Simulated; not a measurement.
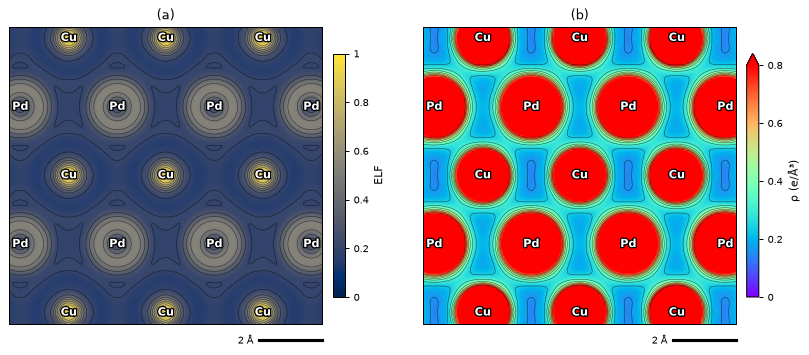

The picture shows: CuPd. (a) ELF; (b) valence charge density (pseudo) on the (101) plane of the conventional cell.

Space group Pmmm; changed on purpose from its base cell (normal strain along x +0.0367, normal strain along y +0.0733); computed pressure about −17 GPa in this cell; computed without spin polarisation.

These are results of DFT LDA, scalar-relativistic, plane waves, PAW, not measurements.

In a PAW calculation such maps are meaningful between the atoms, not at the nuclei.

The calculation's input:

```
crystal:
  lattice:
    - [3.0372490522, 0.0, 0.0]
    - [0.0, 3.1444770982, 0.0]
    - [0.0, 0.0, 2.9297280334]
  atoms:
    - { symbol: Cu, position: [0.0, 0.0, 0.0] }
    - { symbol: Pd, position: [0.5, 0.5, 0.5] }
basis:
  ecutwfc: 520.0
kpoints:
  mp_grid: { grid: [16, 16, 16] }
hamiltonian:
  xc: lda
scf:
  occupations: { method: gaussian, width: 0.15 }
output:
  forces: true
  stress: true
  eigenvalues: true
  write_density: true
  write_potential: true
  elf: true
  volumetric_format: npy
```

Run with:

```sh
dft run input.yaml --threads 1 --pin off --max-ram 2048MiB --backend cpu --events-out ev --progress --plain --runs-dir out
```

Below, planes, directions and counts refer to the conventional cell (a = 2.93 Å, b = 3.04 Å, c = 3.14 Å, α = 90.00°, β = 90.00°, γ = 90.00°).

### Read the bonding off the picture.

- Atoms in the plane: Cu and Pd.
- Cu–Pd (2.63 Å): ρ is about 0.3 e/Å³ halfway; the ELF is about 0.20 at the midpoint: no localised pair shows between them.
- Between the atoms the lowest density in this plane is 0.13 e/Å³.
- The features right at Cu and Pd lie inside the PAW spheres, where the map follows smoothed inner orbitals and isn't to be read closely.

Timing: the LDA single point behind this (2 atoms in its input) needed 17 s of wall time on one thread of Intel Xeon 6975P-C (Granite Rapids), with a peak memory of 0.76 GiB. The host was shared, so the time is rough. The program was a development build.
